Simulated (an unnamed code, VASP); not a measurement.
# Cross-check of SmS between VASP and the unnamed code

One calculation is typed for both programs; each brings its own data sets and cutoff. How far apart do they land?

Calculated with the unnamed code; plane waves, with VASP 6.6.1 beside it; band structure at LDA, band structure at PBEsol and band structure at r2SCAN.

In doubt: a part-filled 4f shell, where there is one, can sit in one of many states, so energies may not be the lowest and differences between runs may mislead; derivatives with an open 4f shell can jump between states, which bears on forces and vibrations.

## 1. The starting structure

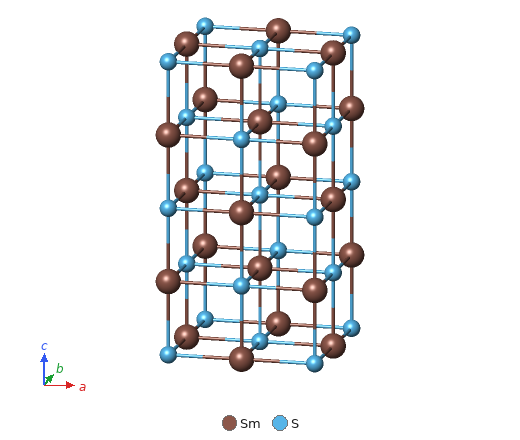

The starting structure, seen slightly off an axis (samarium brown, sulfur blue). 1×1×2 cells are drawn. This picture shows the conventional cell, with its axes. Some periodic images of atoms are drawn too.

Coordinates:

```cif
data_structure
_symmetry_space_group_name_H-M 'P 1'
_symmetry_Int_Tables_number 1
_cell_length_a 4.0036
_cell_length_b 4.0036
_cell_length_c 4.0036
_cell_angle_alpha 60.000
_cell_angle_beta 60.000
_cell_angle_gamma 60.000
_cell_volume 45.38
loop_
_atom_site_label
_atom_site_type_symbol
_atom_site_fract_x
_atom_site_fract_y
_atom_site_fract_z
_atom_site_occupancy
Sm1 Sm 0.50000 0.50000 0.50000 1
S2 S 0.00000 0.00000 0.00000 1
```

## 2. The unnamed code: band structure, LDA

The unnamed code runs on its default PAW (the set named soft_2) files.

The same path points are solved in both programs, so levels can be compared one by one.

Input file input.yaml:

```yaml
crystal:
  lattice:
    - [0.0, 2.8310008525, 2.8310008525]
    - [2.8310008525, 0.0, 2.8310008525]
    - [2.8310008525, 2.8310008525, 0.0]
  atoms:
    - { symbol: Sm, position: [0.5, 0.5, 0.5], spin: 5.65 }
    - { symbol: S, position: [0.0, 0.0, 0.0], spin: -0.08 }
hamiltonian:
  xc: lda
  pseudopotentials: { kind: paw }
magnetization:
  spin_polarized: true
kpoints:
  mp_grid: { grid: [4, 4, 4] }
  band_path:
    path:
      - [0.0, 0.0, 0.0]
      - [0.16667, 0.0, 0.16667]
      - [0.33333, 0.0, 0.33333]
      - [0.5, 0.0, 0.5]
      - [0.5, 0.08333, 0.58333]
      - [0.5, 0.18333, 0.68333]
      - [0.5, 0.25, 0.75]
      - [0.45, 0.3, 0.75]
      - [0.40833, 0.34167, 0.75]
      - [0.35, 0.35, 0.7]
      - [0.225, 0.225, 0.45]
      - [0.075, 0.075, 0.15]
      - [0.03333, 0.03333, 0.03333]
      - [0.23333, 0.23333, 0.23333]
      - [0.4, 0.4, 0.4]
      - [0.51667, 0.46667, 0.51667]
      - [0.55833, 0.38333, 0.55833]
      - [0.60833, 0.28333, 0.60833]
      - [0.60833, 0.25, 0.64167]
      - [0.55833, 0.25, 0.69167]
      - [0.51667, 0.25, 0.73333]
      - [0.5, 0.3, 0.7]
      - [0.5, 0.38333, 0.61667]
      - [0.5, 0.48333, 0.51667]
      - [0.475, 0.475, 0.55]
      - [0.425, 0.425, 0.65]
      - [0.38333, 0.38333, 0.73333]
      - [0.59167, 0.18333, 0.59167]
      - [0.55, 0.1, 0.55]
      - [0.5, 0.0, 0.5]
    npoints: 1
scf:
  occupations: { method: gaussian, width: 0.02 }
  n_extra_bands: 11
output:
  forces: true
  stress: true
  eigenvalues: true
  write_density: true
  write_potential: true
  elf: true
  volumetric_format: npy
```

On the command line:

```console
dft run input.yaml --threads 2 --pin off --max-ram 4608MiB --backend cpu --events-out ev --progress --plain --runs-dir out
```

Numbers of over 12 decimals in the logs are rounded to 6 here.

Output:

```text
scf.n_extra_bands = 11 over 11 filled bands (N_el = 22.0): the run solves 22 bands
Engine: dft, aarch64-unknown-linux-gnu
Pseudopotentials: kind: paw
Pseudopotential: Sm, paw, valence charge 16, recommended cutoff 420 eV (normal), Sm.paw
Pseudopotential: S, paw, valence charge 6, recommended cutoff 420 eV (normal), S.paw
Functional definition: SPW92
  exchange = slater_x
  correlation = pw_c
Crystal: 2 atoms, lattice volume = 45.378 Å³
Basis set: ecut = 420 eV, 893 PW (Γ)
Bands: 22, of which v1, the nominal top of the filled ones, is band 11 counted from 1 (10 counted from 0)
Symmetry: 48 space group operations
Space group: Fm-3m (ITA 225), of the structure as read, at distance tolerance 3.6e-5 Å
Magnetic group: BNS 225.116 (UNI 1618), of the structure as read, at distance tolerance 3.6e-5 Å
k-points: 8 of 64
Non-local potential: Sm, projectors of the file, l = 0: 3, l = 1: 2, l = 2: 2, l = 3: 3
Non-local potential: S, projectors of the file, l = 0: 2, l = 1: 2, l = 2: 2
PAW form: soft (Blöchl's): semilocal exchange-correlation on the pseudo side does not see the compensation charge
PAW frozen core: Sm, regenerated for the run's functional, and the local potential with it (the file was generated under x = pbe(κ = 0.804, μ = 0.219515), c = pbe(β = 0.066725))
PAW frozen core: S, regenerated for the run's functional, and the local potential with it (the file was generated under x = pbe(κ = 0.804, μ = 0.219515), c = pbe(β = 0.066725))
PAW one-centre angular grid: Sm, 590 points (default); XC on 64 Gauss nodes
PAW one-centre angular grid: S, 110 points (default); XC on 64 Gauss nodes
Initial density: superposition of atomic densities (chi_scale 0.1, normalization cell, long waves kept (reshape's long-wave potential 0.00 eV rms))
Starting moments: Σ|m| = 5.73 μB on 2 of 2 sites
Initial wavefunctions: pseudopotential atomic-orbital guess
Functional: x = slater, c = lda
SCF iter   1: F=—  HF=-8925.941715 eV  |F-HF|=—  |Δ(HF+E_count)|=         —  Δρ=4.22e-2 (↑4.22e-2 ↓1.41e-2)  dr2=1.56e0  dr2_m=1.60e-1  M=5.719 μB ∫|m|=5.838 μB  β_m=0.30  ethr=3.10e-3  ⟨swp⟩=5.8  Hψ=1559  notcnv=0
Mixer restart at iter 1: flushing history
preconditioner: auto → none  [insulator: Δε(μ)=0.144 eV  Ē_g=12.446 eV  σ=0.020 eV  W_gap=0.75  n_scr=14 (ndim 8)  ℏωp=24.7 eV  f_vac=0.000  D(μ)=8.43/eV (n_scr^D=168)  ε∞_Penn≈4.9]
SCF iter   2: F=—  HF=-8923.038212 eV  |F-HF|=—  |Δ(HF+E_count)|=    2.90e0  Δρ=1.32e-2 (↑1.32e-2 ↓8.06e-3)  dr2=1.98e-1  dr2_m=2.30e-2  M=5.719 μB ∫|m|=5.829 μB  β_m=0.36  ethr=3.10e-3  ⟨swp⟩=2.8  Hψ=824  notcnv=0  defer=55
SCF iter   3: F=—  HF=-8922.589427 eV  |F-HF|=—  |Δ(HF+E_count)|=   4.49e-1  Δρ=5.53e-3 (↑5.53e-3 ↓4.65e-3)  dr2=2.07e-2  dr2_m=7.37e-3  M=5.719 μB ∫|m|=5.821 μB  β_m=0.42  ethr=9.01e-4  ⟨swp⟩=3.1  Hψ=718  notcnv=0  defer=52
SCF iter   4: F=—  HF=-8922.625092 eV  |F-HF|=—  |Δ(HF+E_count)|=   3.57e-2  Δρ=6.46e-3 (↑6.46e-3 ↓2.94e-3)  dr2=1.61e-2  dr2_m=7.11e-3  M=5.719 μB ∫|m|=5.830 μB  β_m=0.71  ethr=9.39e-5  ⟨swp⟩=2.6  Hψ=595  notcnv=0  defer=52
SCF iter   5: F=—  HF=-8922.521683 eV  |F-HF|=—  |Δ(HF+E_count)|=   1.03e-1  Δρ=4.57e-3 (↑4.57e-3 ↓8.63e-4)  dr2=6.96e-3  dr2_m=2.35e-3  M=5.752 μB ∫|m|=5.872 μB  β_m=0.85  ethr=7.32e-5  ⟨swp⟩=3.0  Hψ=753  notcnv=0  defer=52
SCF iter   6: F=—  HF=-8922.450892 eV  |F-HF|=—  |Δ(HF+E_count)|=         —  Δρ=4.55e-3 (↑4.55e-3 ↓1.15e-3)  dr2=2.10e-3  dr2_m=2.47e-3  M=5.881 μB ∫|m|=5.991 μB  β_m=0.85  ethr=3.16e-5  ⟨swp⟩=3.6  Hψ=851  notcnv=0  defer=50
Mixer restart at iter 6: flushing history
iteration 6: the lowest order of the open f orbitals that was found in this iteration's bands is taken; no other order was found there
SCF iter   7: F=—  HF=-8922.454668 eV  |F-HF|=—  |Δ(HF+E_count)|=         —  Δρ=1.21e-3 (↑1.21e-3 ↓6.43e-4)  dr2=4.34e-4  dr2_m=2.49e-4  M=5.906 μB ∫|m|=6.021 μB  β_m=0.85  ethr=9.52e-6  ⟨swp⟩=2.9  Hψ=655  notcnv=0  defer=50
Mixer restart at iter 7: flushing history
SCF iter   8: F=—  HF=-8922.455111 eV  |F-HF|=—  |Δ(HF+E_count)|=         —  Δρ=1.20e-3 (↑1.20e-3 ↓1.91e-4)  dr2=6.86e-4  dr2_m=1.17e-4  M=5.906 μB ∫|m|=6.023 μB  β_m=0.85  ethr=1.97e-6  ⟨swp⟩=2.0  Hψ=644  notcnv=0  defer=50
Mixer restart at iter 8: flushing history
SCF iter   9: F=—  HF=-8922.455495 eV  |F-HF|=—  |Δ(HF+E_count)|=   3.83e-4  Δρ=1.72e-3 (↑1.72e-3 ↓3.24e-4)  dr2=1.70e-3  dr2_m=2.21e-4  M=5.906 μB ∫|m|=6.026 μB  β_m=0.54  ethr=1.97e-6  ⟨swp⟩=2.5  Hψ=689  notcnv=0  defer=50  recentre
SCF iter  10: F=—  HF=-8922.454942 eV  |F-HF|=—  |Δ(HF+E_count)|=   5.53e-4  Δρ=2.84e-4 (↑2.84e-4 ↓5.52e-5)  dr2=3.02e-5  dr2_m=8.19e-6  M=5.906 μB ∫|m|=6.024 μB  β_m=0.70  ethr=1.97e-6  ⟨swp⟩=2.2  Hψ=715  notcnv=0  defer=50
SCF iter  11: F=—  HF=-8922.454943 eV  |F-HF|=—  |Δ(HF+E_count)|=   1.08e-6  Δρ=5.14e-5 (↑5.14e-5 ↓2.14e-5)  dr2=2.31e-6  dr2_m=2.10e-7  M=5.906 μB ∫|m|=6.025 μB  β_m=0.65  ethr=1.37e-7  ⟨swp⟩=2.0  Hψ=592  notcnv=0  defer=50
SCF iter  12: F=—  HF=-8922.454943 eV  |F-HF|=—  |Δ(HF+E_count)|=   6.52e-8  Δρ=1.31e-5 (↑1.31e-5 ↓4.02e-6)  dr2=4.53e-8  dr2_m=2.61e-8  M=5.906 μB ∫|m|=6.025 μB  β_m=0.83  ethr=1.05e-8  ⟨swp⟩=2.0  Hψ=418  notcnv=0  defer=50
SCF iter  13: F=—  HF=-8922.454943 eV  |F-HF|=—  |Δ(HF+E_count)|=   1.28e-7  Δρ=6.15e-6 (↑6.15e-6 ↓1.11e-6)  dr2=1.16e-8  dr2_m=4.36e-9  M=5.906 μB ∫|m|=6.025 μB  β_m=0.91  ethr=2.06e-10  ⟨swp⟩=2.1  Hψ=520  notcnv=0  defer=50
SCF iter  14: F=—  HF=-8922.454943 eV  |F-HF|=—  |Δ(HF+E_count)|=   2.33e-8  Δρ=3.97e-6 (↑3.97e-6 ↓1.70e-7)  dr2=5.88e-9  dr2_m=1.69e-9  M=5.906 μB ∫|m|=6.025 μB  β_m=0.96  ethr=5.28e-11  ⟨swp⟩=2.3  Hψ=514  notcnv=0  defer=50
SCF iter  15: F=-8922.454943 eV  HF=-8922.454943 eV  |F-HF|=1.52e-9  |Δ(HF+E_count)|=   1.09e-8  Δρ=1.82e-6 (↑1.82e-6 ↓5.73e-8)  dr2=1.47e-9  dr2_m=3.36e-10  M=5.906 μB ∫|m|=6.025 μB  ethr=2.67e-11  ⟨swp⟩=11.2  Hψ=2247  notcnv=0
SCF 1 converged in 15 iterations: F = -8922.454943 eV  dr2 = 1.47e-9
  greatest PAW one-centre occupation: 0.990 electrons in one spin orbital (limit 2), on the Sm atom at site 0 (counted from 0), in its partial waves of l = 0
NSCF: frozen V_eff on 30 k-points
SCF converged after 15 iterations
Magnetization: 5.9062 μB (13.9531 up, 8.0469 down)
Absolute magnetization: 6.0247 μB (∫|ρ↑−ρ↓|, with the PAW one-centre terms)
Spin contamination: 0.0147 ħ² per cell (⟨S²⟩ above its minimum at these occupations)
Per-site moments (μB) at R_I (Å): [(5.579177, 1.167788), (-0.046762, 1.167788)]
Free energy (F): -8922.454943 eV
Harris-Foulkes:  -8922.454943 eV  (|F-HF|=1.52e-9)
Internal energy: -8922.452444 eV  (E = F + TS)
E sigma→0 (E₀):  -8922.453694 eV
Entropy (-TS):   -0.002499 eV (-1.250 meV/atom)
Fermi energy:    11.970410 eV
--- Per-component energies (eV) ---
  E_band       = 24.378709
  E_kinetic    = 447.348348
  E_local      = -1578.006170  (includes V_loc(G=0)·N_el)
  E_nonlocal   = 434.040300
  E_hartree    = 614.808930
  E_xc         = -273.952710
  E_vxc        = -283.653635  (∫ρ·V_xc dr)
  E_paw        = -6599.381072  (= ΣΔE_a)
  E_vpaw       = -224.969842  (= ΣTr[D̂ρ^β])
  E_aug_tail   = 0.000001  (compensation charges beyond the density's cutoff)
  E_ewald      = -1968.453375
  E_core_change = 1.143303  (= ΣΔE_core)
  E_smearing   = -0.002499  (= −TS)
  E_closure    = -0.000000  (closes the sum)
  Σ components = -8922.454943   (vs F -8922.454943, Δ=0.00e0)
--- Forces (eV/Å), atoms counted from 1 ---
  atom   1  Sm     0.00000000    -0.00000000     0.00000000
  atom   2  S      0.00000000    -0.00000000    -0.00000000
  max |Σ_I F_I| component: 6.15e-29 eV/Å
--- Stress (GPa, compression-positive) ---
       -1.104519      -0.000000       0.000000
       -0.000000      -1.104519      -0.000000
        0.000000      -0.000000      -1.104519
  P = ⅓ Tr σ = -1.1045 GPa (-11.045 kbar)
--- Band table (eV; the first three rows and the last of 16) ---
  k-point 0 ↑: bands = [... 7 lower, 9.1673, 11.6318, 11.9782, 11.9782, 11.9782, 12.4220, 12.4220, 12.4220, ... 7 higher]
  k-point 1 ↑: bands = [... 7 lower, 8.3486, 11.5639, 11.8225, 11.8225, 11.9257, 11.9478, 11.9478, 11.9817, ... 7 higher]
  k-point 2 ↑: bands = [... 7 lower, 7.7486, 11.6297, 11.7558, 11.7558, 11.8581, 11.8581, 11.8850, 11.9852, ... 7 higher]
  k-point 7 ↓: bands = [... 7 lower, 8.5633, 13.8683, 13.8683, 15.4058, 15.4058, 15.4967, 15.5005, 15.6578, ... 7 higher]
```

The job ended after 3.3 s (2 threads of Arm Neoverse V1, shared host; peak memory 0.33 GiB).

(Part 1 of 3 ends here.)

[Lines on the potential files, build, host, timing and source positions are cut from VASP's logs without a mark.]

[Logs are printed without paths, hosts, clocks, repeated set-up lines and the standing remarks that a program may print on its own settings, such as how far it seeks lower states.]

[Hosts, paths, dates, database ids (printed as entryN), source tags and the programs' standing remarks are cut or masked in the printed files.]
